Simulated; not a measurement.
**Run report: MnSn₂, single-point calculation**

The run: single-point calculation of MnSn₂ (P1, 6 atoms in the cell). Method and program: DFT PBEsol, scalar-relativistic, plane waves, PAW, spin-polarised.

The structure derives from an entry of the Crystallography Open Database. It belongs to a series of runs on one base structure; here: all atoms moved at random, sigma 0.1 A a component. Figures and captions count atoms from 1; the log counts them from 0 in places.

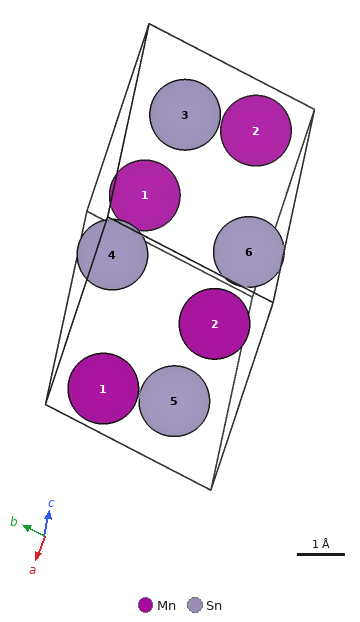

*The structure (spheres-only view of the cell of the calculation, seen at an oblique angle; atoms are numbered from 1 in the order of the input). An atom can appear more than once, as a periodic image.*

### Input
```yaml
crystal:
  lattice:
    - [-3.2530275058, 3.2530275058, 2.6594351723]
    - [3.2530275058, -3.2530275058, 2.6594351723]
    - [3.2530275058, 3.2530275058, -2.6594351723]
  atoms:
    - { symbol: Mn, position: [0.7653132453, 0.73171628, -0.0266034978], spin: 2.44 }
    - { symbol: Mn, position: [0.2523654549, 0.2638379186, 0.0180721253], spin: 2.44 }
    - { symbol: Sn, position: [0.1481780005, 0.6802434391, 0.8143776176] }
    - { symbol: Sn, position: [0.680444998, 0.8488132137, 0.5327021646] }
    - { symbol: Sn, position: [0.841869141, 0.321676167, 0.1645903369] }
    - { symbol: Sn, position: [0.3118291603, 0.1537129817, 0.4968612534] }
basis:
  ecutwfc: 420
kpoints:
  mp_grid: { grid: [8, 8, 8] }
hamiltonian:
  xc: pbesol
scf:
  occupations: { method: gaussian, width: 0.15 }
output:
  forces: true
  stress: true
  eigenvalues: true
  populations: true
magnetization:
  spin_polarized: true
```

Command:
```bash
dft run input.yaml --threads 2 --pin off --max-ram 5120MiB --backend cpu --events-out ev --progress --plain --runs-dir out
```

### Output
```
Engine: dft, x86_64-unknown-linux-gnu
Pseudopotentials: kind: paw
Pseudopotential: Mn, paw, valence charge 15, recommended cutoff 420 eV (normal), Mn.paw
Pseudopotential: Sn, paw, valence charge 14, recommended cutoff 420 eV (normal), Sn.paw
Functional definition: PBEsol
  exchange = pbesol_x
  correlation = pbesol_c
Crystal: 6 atoms, lattice volume = 112.571 Å³
Basis set: ecut = 420 eV, 2169 PW (Γ), exchange–correlation on 72×72×72 points (8 copies of the dense FFT grid, shifted against one another)
Bands: 55, of which v1, the nominal top of the filled ones, is band 43 counted from 1 (42 counted from 0)
Symmetry: 1 space group operations
Space group: P1 (ITA 1), of the structure as read, at distance tolerance 4.8e-5 Å
Magnetic group: BNS 1.1 (UNI 1), of the structure as read, at distance tolerance 4.8e-5 Å
k-points: 260 of 512 (time reversal used)
Non-local potential: Mn, projectors of the file, l = 0: 3, l = 1: 2, l = 2: 3, l = 3: 1
Non-local potential: Sn, projectors of the file, l = 0: 2, l = 1: 2, l = 2: 2, l = 3: 2
PAW form: soft (Blöchl's): semilocal exchange-correlation on the pseudo side does not see the compensation charge
PAW frozen core: Mn, regenerated for the run's functional, and the local potential with it (the file was generated under x = pbe(κ = 0.804, μ = 0.2195149727645171), c = pbe(β = 0.06672455060314922))
PAW frozen core: Sn, regenerated for the run's functional, and the local potential with it (the file was generated under x = pbe(κ = 0.804, μ = 0.2195149727645171), c = pbe(β = 0.06672455060314922))
PAW one-centre angular grid: Mn, 590 points (default); XC on 64 Gauss nodes
PAW one-centre angular grid: Sn, 590 points (default); XC on 64 Gauss nodes
Initial density: superposition of atomic densities (chi_scale 0.1, normalization cell)
Starting moments: Σ|m| = 4.88 μB on 2 of 6 sites
Initial wavefunctions: pseudopotential atomic-orbital guess
Functional: x = pbesol(κ = 0.804, μ = 0.12345679012345678), c = pbesol(β = 0.046)
iter 1 solved again at ethr=2.92e-3 eV; its pass at ethr=3.10e-3 eV (dr2=2.51e0 eV) is discarded
SCF iter   1: F=—  HF=-31534.694914 eV  |F-HF|=—  |Δ(HF+E_count)|=         —  Δρ=2.07e-2 (↑1.91e-2 ↓2.07e-2)  dr2=2.53e0  dr2_m=1.03e-1  M=4.200 μB ∫|m|=4.853 μB  β_m=0.30  ethr=2.92e-3  ⟨swp⟩=1.0  Hψ=150161  notcnv=0
Mixer restart at iter 1: flushing history
preconditioner: auto → Kerker (q_TF=auto, 2.609 Å⁻¹)  [metal: Δε(μ)=0.000 eV  Ē_g=16.483 eV  σ=0.150 eV  W_gap=0.00  n_scr=34 (ndim 8)  ℏωp=29.3 eV  f_vac=0.000  D(μ)=3.17/eV (n_scr^D=16)]
spin=Collinear: Kerker preconditioning applied to the charge; magnetization (m = ρ↑ − ρ↓) channel mixes plain (no charge-response kernel on spin).
SCF iter   2: F=—  HF=-31534.924372 eV  |F-HF|=—  |Δ(HF+E_count)|=   2.29e-1  Δρ=1.66e-2 (↑1.56e-2 ↓1.66e-2)  dr2=2.66e0  dr2_m=5.52e-2  M=4.281 μB ∫|m|=4.996 μB  β_m=0.62  ethr=2.92e-3  ⟨swp⟩=2.0  Hψ=34426  notcnv=0
SCF iter   3: F=—  HF=-31536.093359 eV  |F-HF|=—  |Δ(HF+E_count)|=    1.17e0  Δρ=1.42e-2 (↑1.42e-2 ↓1.40e-2)  dr2=2.39e0  dr2_m=1.27e-2  M=4.235 μB ∫|m|=4.994 μB  β_m=0.73  ethr=2.92e-3  ⟨swp⟩=2.3  Hψ=34850  notcnv=0  defer=10
SCF iter   4: F=—  HF=-31536.175716 eV  |F-HF|=—  |Δ(HF+E_count)|=   8.24e-2  Δρ=4.78e-3 (↑4.78e-3 ↓3.69e-3)  dr2=1.44e-1  dr2_m=8.15e-4  M=4.018 μB ∫|m|=4.817 μB  β_m=0.82  ethr=2.78e-3  ⟨swp⟩=3.0  Hψ=44600  notcnv=0  defer=2095
SCF iter   5: F=—  HF=-31536.131083 eV  |F-HF|=—  |Δ(HF+E_count)|=   4.46e-2  Δρ=7.69e-3 (↑7.69e-3 ↓7.66e-3)  dr2=2.71e-1  dr2_m=4.62e-4  M=4.005 μB ∫|m|=4.852 μB  β_m=0.82  ethr=1.67e-4  ⟨swp⟩=2.1  Hψ=43234  notcnv=0  defer=2062
SCF iter   6: F=—  HF=-31536.230461 eV  |F-HF|=—  |Δ(HF+E_count)|=   9.94e-2  Δρ=2.04e-3 (↑2.04e-3 ↓6.69e-4)  dr2=5.24e-3  dr2_m=1.16e-3  M=4.114 μB ∫|m|=4.995 μB  β_m=0.82  ethr=1.67e-4  ⟨swp⟩=2.0  Hψ=52585  notcnv=0  defer=2062
SCF iter   7: F=—  HF=-31536.228649 eV  |F-HF|=—  |Δ(HF+E_count)|=   1.81e-3  Δρ=5.16e-4 (↑4.50e-4 ↓5.16e-4)  dr2=2.98e-4  dr2_m=1.86e-4  M=4.109 μB ∫|m|=4.999 μB  β_m=0.91  ethr=6.09e-6  ⟨swp⟩=3.0  Hψ=53658  notcnv=0  defer=2025
SCF iter   8: F=—  HF=-31536.228825 eV  |F-HF|=—  |Δ(HF+E_count)|=   1.77e-4  Δρ=5.00e-4 (↑5.00e-4 ↓1.38e-4)  dr2=3.51e-4  dr2_m=4.27e-5  M=4.113 μB ∫|m|=5.008 μB  β_m=0.68  ethr=3.47e-7  ⟨swp⟩=2.0  Hψ=51069  notcnv=0  defer=2025
SCF iter   9: F=—  HF=-31536.228759 eV  |F-HF|=—  |Δ(HF+E_count)|=   6.66e-5  Δρ=1.14e-4 (↑1.14e-4 ↓5.65e-5)  dr2=2.62e-5  dr2_m=3.09e-6  M=4.114 μB ∫|m|=5.009 μB  β_m=0.84  ethr=3.47e-7  ⟨swp⟩=2.0  Hψ=50021  notcnv=0  defer=2025
SCF iter  10: F=—  HF=-31536.228772 eV  |F-HF|=—  |Δ(HF+E_count)|=   1.31e-5  Δρ=4.34e-5 (↑4.34e-5 ↓2.38e-5)  dr2=9.58e-7  dr2_m=9.38e-7  M=4.113 μB ∫|m|=5.009 μB  β_m=0.87  ethr=3.05e-8  ⟨swp⟩=2.0  Hψ=51192  notcnv=0  defer=2025
SCF iter  11: F=—  HF=-31536.228773 eV  |F-HF|=—  |Δ(HF+E_count)|=   1.12e-6  Δρ=2.82e-5 (↑2.82e-5 ↓1.73e-5)  dr2=2.34e-6  dr2_m=3.89e-8  M=4.113 μB ∫|m|=5.009 μB  β_m=0.86  ethr=1.11e-9  ⟨swp⟩=2.0  Hψ=50860  notcnv=0  defer=2025
SCF iter  12: F=—  HF=-31536.228773 eV  |F-HF|=—  |Δ(HF+E_count)|=   3.83e-9  Δρ=8.44e-6 (↑8.44e-6 ↓6.43e-6)  dr2=2.35e-7  dr2_m=1.16e-8  M=4.113 μB ∫|m|=5.009 μB  β_m=0.93  ethr=1.11e-9  ⟨swp⟩=2.0  Hψ=51062  notcnv=0  defer=2025
SCF iter  13: F=—  HF=-31536.228773 eV  |F-HF|=—  |Δ(HF+E_count)|=   1.01e-8  Δρ=3.72e-6 (↑3.72e-6 ↓3.27e-6)  dr2=6.48e-8  dr2_m=1.36e-9  M=4.113 μB ∫|m|=5.009 μB  β_m=0.96  ethr=2.73e-10  ⟨swp⟩=2.0  Hψ=50441  notcnv=0  defer=2025
SCF iter  14: F=—  HF=-31536.228773 eV  |F-HF|=—  |Δ(HF+E_count)|=   4.47e-9  Δρ=2.61e-6 (↑2.61e-6 ↓1.95e-6)  dr2=2.52e-8  dr2_m=1.62e-10  M=4.113 μB ∫|m|=5.009 μB  β_m=0.93  ethr=7.54e-11  ⟨swp⟩=2.0  Hψ=32058  notcnv=0  defer=2025
SCF iter  15: F=-31536.228773 eV  HF=-31536.228773 eV  |F-HF|=4.30e-8  |Δ(HF+E_count)|=   1.86e-9  Δρ=3.21e-6 (↑2.30e-6 ↓3.21e-6)  dr2=4.51e-8  dr2_m=2.85e-10  M=4.113 μB ∫|m|=5.009 μB  ethr=2.93e-11  ⟨swp⟩=8.6  Hψ=102572  notcnv=0
SCF 1 converged in 15 iterations: F = -31536.228773 eV  dr2 = 4.51e-8
  greatest PAW one-centre occupation: 1.001 electrons in one spin orbital (limit 2), on the Mn atom at site 0 (counted from 0), in its partial waves of l = 1
```

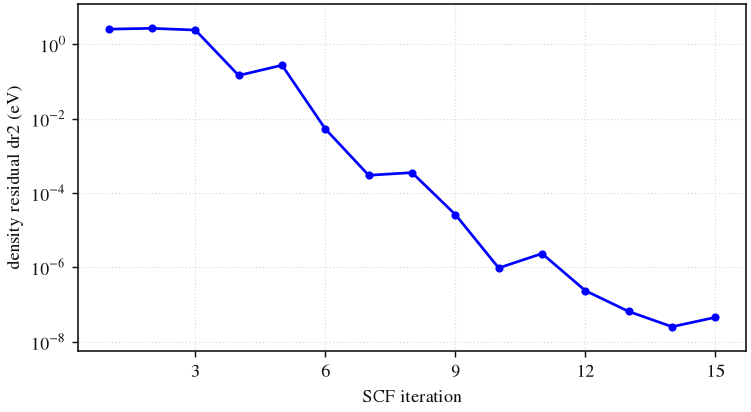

*Convergence of the self-consistent field: density residual dr2 against the SCF iteration.*

The residual comes down, with one marked jump up, by a factor of about 2.5, at step 11.

```
SCF converged after 15 iterations
Magnetization: 4.1128 μB (45.0564 up, 40.9436 down)
Absolute magnetization: 5.0220 μB (∫|ρ↑−ρ↓|, with the PAW one-centre terms)
Spin contamination: 0.2652 ħ² per cell (⟨S²⟩ above its minimum at these occupations)
Per-site moments (μB) at R_I (Å): [(2.0930043329061263, 1.0294998305854735), (2.221650892593622, 1.075802845877943), (-0.03939645926700429, 1.0294998305854735), (-0.04045531858169974, 1.0561521308529525), (-0.04604950431262453, 1.0803100259895908), (-0.04948983476955142, 1.1154632296438092)]
Free energy (F): -31536.228773 eV
Harris-Foulkes:  -31536.228773 eV  (|F-HF|=4.30e-8)
Internal energy: -31536.192438 eV  (E = F + TS)
E sigma→0 (E₀):  -31536.210605 eV
Entropy (-TS):   -0.036335 eV (-6.056 meV/atom)
Fermi energy:    14.688396 eV
--- Per-component energies (eV) ---
  E_band       = -582.615187
  E_kinetic    = 1374.846874
  E_local      = -7001.703550  (includes V_loc(G=0)·N_el)
  E_nonlocal   = 370.098029
  E_hartree    = 3695.072229
  E_xc         = -1747.295949
  E_vxc        = -684.470489  (∫ρ·V_xc dr)
  E_paw        = -18811.534174  (= ΣΔE_a)
  E_vpaw       = -2031.533016  (= ΣTr[D̂ρ^β])
  E_aug_tail   = -0.000021  (compensation charges beyond the density's cutoff)
  E_ewald      = -9417.154534
  E_core_change = 1.478660  (= ΣΔE_core)
  E_smearing   = -0.036335  (= −TS)
  E_closure    = 0.000000  (closes the sum)
  Σ components = -31536.228773   (vs F -31536.228773, Δ=0.00e0)
--- Forces (eV/Å), atoms counted from 1 ---
  atom   1  Mn     1.99387082     0.08262077    -1.13451764
  atom   2  Mn    -0.63166538     0.11656733     0.69028130
  atom   3  Sn    -1.16085797     1.34404383     0.22296641
  atom   4  Sn    -0.70337479    -1.43697615     0.07699378
  atom   5  Sn     0.66935688    -0.45170789    -0.15455724
  atom   6  Sn    -0.16732494     0.34544780     0.29879126
  max |Σ_I F_I| component: 4.21e-5 eV/Å
--- Stress (GPa, compression-positive) ---
        2.893228      -0.469815      -1.597399
       -0.469815       2.544073      -0.416180
       -1.597398      -0.416181       2.260417
  P = ⅓ Tr σ = 2.5659 GPa (25.659 kbar)
--- Band table (eV; the first three rows and the last of 520) ---
  k-point 0 ↑: bands = ["-65.0312", "-64.9518", "-33.9871", "-33.9595", "-33.9205", "-33.9072", "-33.8793", "-33.7150", "-6.7094", "-6.7040", "-6.6922", "-6.6811", "-6.6733", "-6.6676", "-6.6517", "-6.6488", "-6.6214", "-6.5838", "-6.5584", "-6.5401", "-6.5305", "-6.5235", "-6.5167", "-6.5103", "-6.4845", "-6.4562", "-6.4406", "-6.4367", "2.7590", "8.0715", "9.1532", "9.2030", "11.0267", "11.0632", "11.4765", "11.7271", "12.0131", "12.1985", "12.3804", "12.5139", "12.8766", "13.2566", "13.3055", "13.6181", "13.8457", "13.8625", "14.9045", "14.9873", "15.1032", "15.3684", "18.1472", "19.0946", "19.1564", "19.7857", "20.1259"]
  k-point 1 ↑: bands = ["-65.0312", "-64.9518", "-33.9871", "-33.9595", "-33.9206", "-33.9072", "-33.8794", "-33.7150", "-6.7134", "-6.7095", "-6.7006", "-6.6874", "-6.6817", "-6.6711", "-6.6490", "-6.6232", "-6.6127", "-6.5815", "-6.5574", "-6.5434", "-6.5360", "-6.5252", "-6.5106", "-6.5062", "-6.4799", "-6.4635", "-6.4404", "-6.4352", "2.8747", "7.7286", "8.9472", "9.2514", "10.6736", "11.0181", "11.7282", "11.7776", "11.9855", "12.0914", "12.4075", "12.6229", "12.6988", "13.3473", "13.4401", "13.8078", "13.8491", "14.0636", "14.9285", "15.3417", "15.4209", "15.6954", "18.0260", "18.2555", "18.3057", "20.8917", "21.2810"]
  k-point 2 ↑: bands = ["-65.0312", "-64.9518", "-33.9872", "-33.9595", "-33.9206", "-33.9072", "-33.8794", "-33.7150", "-6.7367", "-6.7259", "-6.7043", "-6.6848", "-6.6781", "-6.6698", "-6.6505", "-6.6126", "-6.5944", "-6.5686", "-6.5662", "-6.5461", "-6.5347", "-6.5253", "-6.5056", "-6.4969", "-6.4758", "-6.4687", "-6.4462", "-6.4311", "3.2182", "6.7978", "8.6810", "9.3792", "10.6365", "11.0245", "11.3035", "11.4089", "12.0793", "12.2495", "12.4361", "12.7440", "12.8001", "13.3373", "13.4579", "13.7646", "13.8487", "14.8372", "15.3219", "15.9162", "16.1727", "16.5725", "17.3003", "17.8361", "18.5884", "21.5004", "21.7936"]
  k-point 259 ↓: bands = ["-62.6737", "-62.6342", "-31.6742", "-31.6518", "-31.6386", "-31.6237", "-31.5881", "-31.4484", "-6.7878", "-6.7613", "-6.7561", "-6.7225", "-6.6647", "-6.6474", "-6.6470", "-6.6224", "-6.6055", "-6.5974", "-6.5907", "-6.5672", "-6.5324", "-6.5244", "-6.4976", "-6.4964", "-6.4908", "-6.4763", "-6.4739", "-6.4669", "5.8120", "6.0268", "6.4205", "7.6379", "8.9304", "9.1539", "12.5088", "12.5790", "13.2363", "13.8225", "13.9990", "14.7455", "15.1029", "15.3891", "15.8476", "16.2576", "16.6502", "16.7050", "17.3644", "17.5087", "18.1111", "18.3825", "18.5527", "20.0341", "20.2800", "20.9444", "21.4207"]
--- Löwdin populations: 6 sites ---
  site symbol       q [e]    m [muB]
     0     Mn     14.6172     2.2669
     1     Mn     14.5910     2.3708
     2     Sn     14.0894    -0.1403
     3     Sn     14.0963    -0.1246
     4     Sn     14.1090    -0.1323
     5     Sn     14.1042    -0.1267
  spilling = 0.004567 (of n_electrons = 86.000000)
```

### File populations.tsv
```
# site	symbol	l	j	q_up	q_dn
# orbitals = lowdin
# n_electrons = 86.000000
# spilling = 0.004567
0	Mn	0_3S	-	0.998564	0.998729
0	Mn	0_4S	-	0.261157	0.239351
0	Mn	1_3P	-	2.996391	2.996308
0	Mn	2_3D	-	4.185983	1.940765
1	Mn	0_3S	-	0.998679	0.998846
1	Mn	0_4S	-	0.264668	0.240225
1	Mn	1_3P	-	2.996907	2.996738
1	Mn	2_3D	-	4.220662	1.874305
2	Sn	0_5S	-	0.745645	0.760868
2	Sn	1_5P	-	1.232800	1.359292
2	Sn	2_4D	-	4.996139	4.994699
3	Sn	0_5S	-	0.748531	0.765843
3	Sn	1_5P	-	1.241267	1.349804
3	Sn	2_4D	-	4.996086	4.994793
4	Sn	0_5S	-	0.748193	0.766491
4	Sn	1_5P	-	1.243953	1.359133
4	Sn	2_4D	-	4.996198	4.995026
5	Sn	0_5S	-	0.745332	0.764101
5	Sn	1_5P	-	1.247255	1.356525
5	Sn	2_4D	-	4.996157	4.994864
```

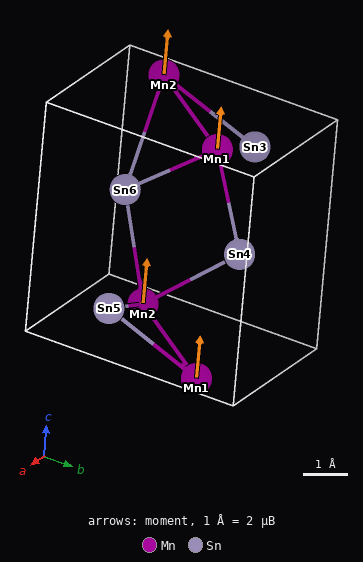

*Magnetic moments of the sites as orange arrows (ball-and-stick view of the cell of the calculation, seen slightly off an axis; atoms are numbered from 1 in the order of the input); small moments hardly show. The run is collinear, so the axis drawn is arbitrary.*

Site moments: Mn2 (2.22 μB); Mn1 (2.09 μB). They are counted near the atoms and needn't add up to the moment of the cell.

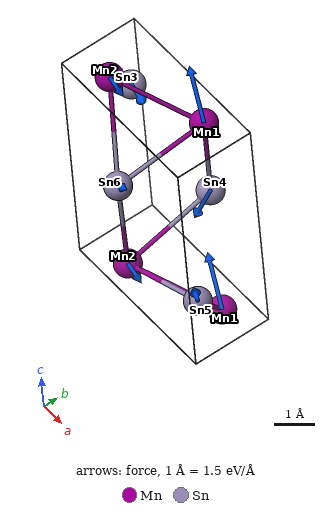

*Forces on the atoms as blue arrows (ball-and-stick view of the cell of the calculation, seen slightly off an axis; atoms are numbered from 1 in the order of the input).*

The largest act on Mn1 (2.30 eV/Å); Sn3 (1.79 eV/Å); Sn4 (1.60 eV/Å); Mn2 (0.94 eV/Å), among others. The geometry is not a stationary point of this energy.

### Key numbers

| quantity | value |
| --- | --- |
| outcome | converged |
| space group (tolerance 0.01 Å) | P1 (1) |
| electrons treated | 86 |
| free energy | −31536.2288 eV |
| Fermi energy | 14.688 eV |
| gap on the k-point mesh | none (metallic) |
| net moment of the cell | 4.11 μB |
| integrated absolute moment | 5.02 μB |
| pressure | 2.57 GPa |
| largest force (length of the vector) | 2.296 eV/Å |
| hardware | 2 threads of Intel Xeon (Granite Rapids), 32 GiB of memory available, shared host |
| wall time | 2.4 min (CPU time 4.7 min) |
| peak memory | 2.1 GiB |
